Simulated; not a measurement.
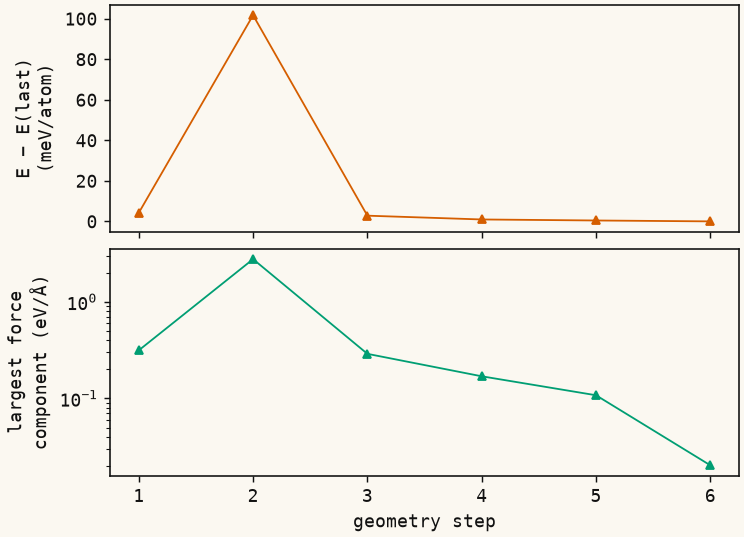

History of a geometry optimisation. The volume is held, while cell shape and atoms may move. A closing SCF on a freshly chosen basis isn't drawn.

System: LaThCN (R3m, 4 atoms in the cell).
Method: DFT LDA, scalar-relativistic, plane waves, PAW; cutoff 420 eV, 6×6×6 k-mesh, Gaussian smearing of 0.05 eV.

### How did the optimisation end?

The optimisation met its thresholds at geometry 6, counting the start as the first. The energy fell by about 4.2 meV/atom from the first step to the last. Step 2 went uphill and was rejected by the line search. The largest force component goes from about 0.31 eV/Å at the start to 0.02 eV/Å at the end, with a peak of 2.8 eV/Å at step 2.

The LDA fixed-volume relaxation behind this (4 atoms in its input) took 16 s of wall time on 4 threads (processor not recorded). The program was a development build.
